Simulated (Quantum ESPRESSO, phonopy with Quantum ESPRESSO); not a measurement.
## ZrO2 (Cubic zirconia): the LO frequency by hand

How high does the longitudinal optical mode of ZrO2 (Cubic zirconia) lie, given the transverse one, the Born charge and ε∞?

Calculated with Quantum ESPRESSO 7.5; DFT LDA, scalar-relativistic, plane waves, PseudoDojo norm-conserving pseudopotentials.

The database entry behind the starting cell differs from later determinations by our own check (about 0.5 % short), so it need not match the best structure at ambient conditions.

### 1. The relaxed structure

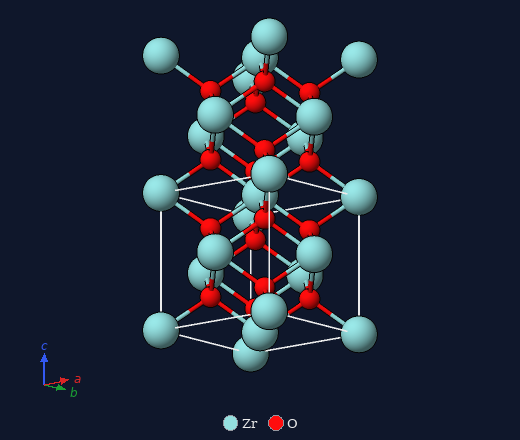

Start, viewed from a free direction; zirconium light teal, oxygen red. 1×1×2 cells are drawn. This picture shows the conventional cell, with its axes. Some periodic images of atoms are drawn too.

This is the cell after its relaxation at this level of theory, not the database cell from which that began.

### 2. What the response run gave

A linear-response run on the relaxed cell, with the response to an electric field; only its zone-centre results are used. Cutoff 84 Ry, k mesh 8×8×8.

The program printed:

```text
[banners, grids, parts of the stress and lines that vanish by symmetry left out]
Program PHONON v.7.5
     Reading xml data from directory:

[...]
Exchange-correlation= PW
                           (   1   4   0   0   0   0   0)
[...]
(   3 q-points):
[...]
kinetic-energy cut-off    =      84.0000  Ry
     charge density cut-off    =     336.0000  Ry
     convergence threshold     =      1.0E-18
[...]
Exchange-correlation= PW
                           (   1   4   0   0   0   0   0)
[...]
q = (   0.0000000   0.0000000   0.0000000 )
     49 Sym.Ops. (with q -> -q+G )
     G cutoff =  767.2360  (  22219 G-vectors)     FFT grid: ( 40, 40, 40)
     number of k points=    29
[...]
Mode symmetry, O_h (m-3m)  point group:
[...]
Dielectric constant
[...]
End of electric fields calculation
          Dielectric constant in cartesian axis
          (       5.770386386      -0.000000000      -0.000000000 )
          (       0.000000000       5.770386386       0.000000000 )
          (      -0.000000000       0.000000000       5.770386386 )
          Effective charges (d Force / dE) in cartesian axis without acoustic sum rule applied (asr)
           atom    1  Zr    Mean Z*:        5.74223
      Ex  (        5.74223       -0.00000       -0.00000 )
      Ey  (       -0.00000        5.74223       -0.00000 )
      Ez  (       -0.00000       -0.00000        5.74223 )
           atom    2  O     Mean Z*:       -2.87101
      Ex  (       -2.87101       -0.00000        0.00000 )
      Ey  (       -0.00000       -2.87101        0.00000 )
      Ez  (        0.00000        0.00000       -2.87101 )
           atom    3  O     Mean Z*:       -2.87101
      Ex  (       -2.87101       -0.00000        0.00000 )
      Ey  (        0.00000       -2.87101        0.00000 )
      Ez  (        0.00000        0.00000       -2.87101 )
          Effective charges Sum: Mean:        0.00020
[...]
Effective charges (d Force / dE) in cartesian axis with asr applied:
           atom    1  Zr    Mean Z*:        5.74216
[...]
atom    2  O     Mean Z*:       -2.87108
[...]
atom    3  O     Mean Z*:       -2.87108
[...]
Representation #   1 modes #   1   2   3
[...]
End of self-consistent calculation
     Convergence has been achieved
     Representation #   2 modes #   4   5   6
[...]
End of self-consistent calculation
     Convergence has been achieved
     Representation #   3 modes #   7   8   9
[...]
End of self-consistent calculation
     Convergence has been achieved
[...]
Mode symmetry, D_3d (-3m)  point group:
[...]
Representation #   1 mode #   1
[...]
End of self-consistent calculation
     Convergence has been achieved
     Representation #   2 modes #   2   3
[...]
Convergence has been achieved
     Representation #   3 mode #   4
[...]
Convergence has been achieved
     Representation #   4 mode #   5
[...]
Convergence has been achieved
     Representation #   5 modes #   6   7
[...]
Convergence has been achieved
     Representation #   6 modes #   8   9
[...]
Convergence has been achieved
[...]
q = (    0.500000000  -0.500000000   0.500000000 )
[...]
freq (    1) =       3.822912 [THz] =     127.518602 [cm-1]
     freq (    2) =       3.822912 [THz] =     127.518602 [cm-1]
     freq (    3) =       8.046647 [THz] =     268.407255 [cm-1]
     freq (    4) =      12.288851 [THz] =     409.911930 [cm-1]
     freq (    5) =      12.288851 [THz] =     409.911930 [cm-1]
[...]
Mode symmetry, D_3d (-3m)  point group:
     freq (   1-   2) =        127.5  [cm-1]   --> E_u  L_3'
     freq (   3-   3) =        268.4  [cm-1]   --> A_2u L_2'
     freq (   4-   5) =        409.9  [cm-1]   --> E_u  L_3'
     freq (   6-   6) =        517.1  [cm-1]   --> A_2u L_2'
     freq (   7-   8) =        517.6  [cm-1]   --> E_g  L_3
     freq (   9-   9) =        595.9  [cm-1]   --> A_1g L_1
[...]
Mode symmetry, D_4h(4/mmm) point group:
[...]
Representation #   1 mode #   1
[...]
Convergence has been achieved
     Representation #   2 modes #   2   3
[...]
Convergence has been achieved
     Representation #   3 mode #   4
[...]
Convergence has been achieved
     Representation #   4 mode #   5
[...]
Convergence has been achieved
     Representation #   5 modes #   6   7
[...]
End of self-consistent calculation
     Convergence has been achieved
     Representation #   6 modes #   8   9
[...]
End of self-consistent calculation
     Convergence has been achieved
[...]
q = (    0.000000000  -1.000000000   0.000000000 )
[...]
freq (    2) =       4.189736 [THz] =     139.754564 [cm-1]
     freq (    3) =       4.189736 [THz] =     139.754564 [cm-1]
     freq (    4) =       9.624268 [THz] =     321.031012 [cm-1]
     freq (    5) =       9.624268 [THz] =     321.031012 [cm-1]
     freq (    6) =      10.798148 [THz] =     360.187450 [cm-1]
     freq (    7) =      16.923103 [THz] =     564.493956 [cm-1]
     freq (    8) =      16.923103 [THz] =     564.493956 [cm-1]
     freq (    9) =      20.821376 [THz] =     694.526334 [cm-1]
[...]
Mode symmetry, D_4h(4/mmm) point group:
     freq (   1-   1) =       -190.5  [cm-1]   --> B_1u X_2' M_2'
     freq (   2-   3) =        139.8  [cm-1]   --> E_u  X_5' M_5'
     freq (   4-   5) =        321.0  [cm-1]   --> E_g  X_5  M_5
     freq (   6-   6) =        360.2  [cm-1]   --> A_2u X_4' M_4'
     freq (   7-   8) =        564.5  [cm-1]   --> E_u  X_5' M_5'
     freq (   9-   9) =        694.5  [cm-1]   --> A_1g X_1  M_1

   JOB DONE.
```

| quantity | value |
| --- | --- |
| cell volume Ω (Å³) | 31.708 |
| mass of Zr (u) | 91.224 |
| mass of O (u) | 15.999 |
| Born charge of Zr, raw (e) | 5.742 |
| Born charge of O, raw (e) | -2.871 |
| ε∞ | 5.770 |
| ω(TO) after the sum rule (cm⁻¹) | 265.0 |

### 3. The calculation

The charges must sum to zero over the cell; taking off their mean, 0.000 e, leaves Z* = 5.742 e on Zr. In the polar mode Zr moves against the two O, so the reduced mass is μ = 91.22 × 32.00 / 123.22 = 23.689 u.

A longitudinal wave builds up a field that adds to the restoring force: ω(LO)² = ω(TO)² + 4π Z*² / (μ Ω ε∞), in Hartree atomic units. With μ = 43182 electron masses and Ω = 213.98 bohr³ the second term is 7.7711e-06 Ha², or 374327 cm⁻² (1 Ha = 219474.6 cm⁻¹).

So ω(LO) = √(70214 + 374327) = 666.7 cm⁻¹, and by the Lyddane-Sachs-Teller relation ε₀ = ε∞ (ω(LO)/ω(TO))² = 36.53.

### 4. Check against the program

The analysis program adds the same non-analytic term to the full matrix, here for q along (1 0 0).

The program printed:

```text
[banners, grids, parts of the stress and lines that vanish by symmetry left out]
[banner, memory and clock lines left out]
Program DYNMAT v.7.5

     Reading Dynamical Matrix from file x.dyn1
     ...Force constants read
     ...epsilon and Z* read

     Polarizability (A^3 units)
     multiply by 0.386081 for Clausius-Mossotti correction
        12.036806    0.000000   -0.000000
        -0.000000   12.036806    0.000000
        -0.000000    0.000000   12.036806

     IR activities are in (D/A)^2/amu units

# mode   [cm-1]    [THz]      IR
    1     -0.00   -0.0000    0.0000
    2      0.00    0.0000    0.0000
[...]
8    582.80   17.4719    0.0000
    9    666.74   19.9885   32.1126

[end of the log left out, with the tail of the file of modes that dynmat.x writes under the same name]
```

ε₀ comes from the program's run without a direction of q.

```
    quantity  by hand  program
ω(LO) (cm⁻¹)    666.7    666.7
          ε₀    36.53    36.53
```

### 5. Results

| Property | Result |
| --- | --- |
| TO mode | 265.0 cm⁻¹ |
| LO mode | 666.7 cm⁻¹ |
| static dielectric constant | 36.53 |

The LO mode of ZrO2 (Cubic zirconia) lies at 667 cm⁻¹, 402 cm⁻¹ above the TO mode; the formula meets the program within 0.1 cm⁻¹, as it must for a cubic crystal with one polar mode. ω(LO)² − ω(TO)² goes with Z*²/ε∞: an error of 5 % in ε∞ would move the LO mode by 13.5 cm⁻¹, and semilocal functionals tend to overestimate ε∞. These are harmonic values at zero temperature, at the volume of this functional, for the structure held cubic; stability elsewhere in the zone is no part of this calculation.

Measured cost of this study's runs, whether or not they are used above (LDA, ZrO2, 3 atoms, k-mesh 8×8×8, cutoff 84 Ry), on shared hosts:

| program | run | q-mesh | hardware | runs | wall time |
| --- | --- | --- | --- | --- | --- |
| Quantum ESPRESSO's pw.x | SCF | – | 4 MPI ranks of AMD EPYC 9R45 (Zen 5) | 1 | 4.4 s |
| Quantum ESPRESSO's ph.x | phonons by linear response | 2×2×2 | 4 MPI ranks of AMD EPYC 9R45 (Zen 5) | 1 | 3.9 min |
| Quantum ESPRESSO's dynmat.x | zone-centre modes, IR and Raman | – | 1 thread of AMD EPYC 9R45 (Zen 5) | 2 | 0.59 to 0.61 s each |

Each time is that of one step. Some steps read the files of earlier runs, which need not all be listed here.

[Host names and launcher messages were left out of these logs when they were recorded.]

[Logs are printed without paths, hosts, clocks, repeated set-up lines and the standing remarks that a program may print on its own settings, such as how far it seeks lower states.]

[Hosts, paths, dates, database ids (printed as entryN), source tags and the programs' standing remarks are cut or masked in the printed files.]
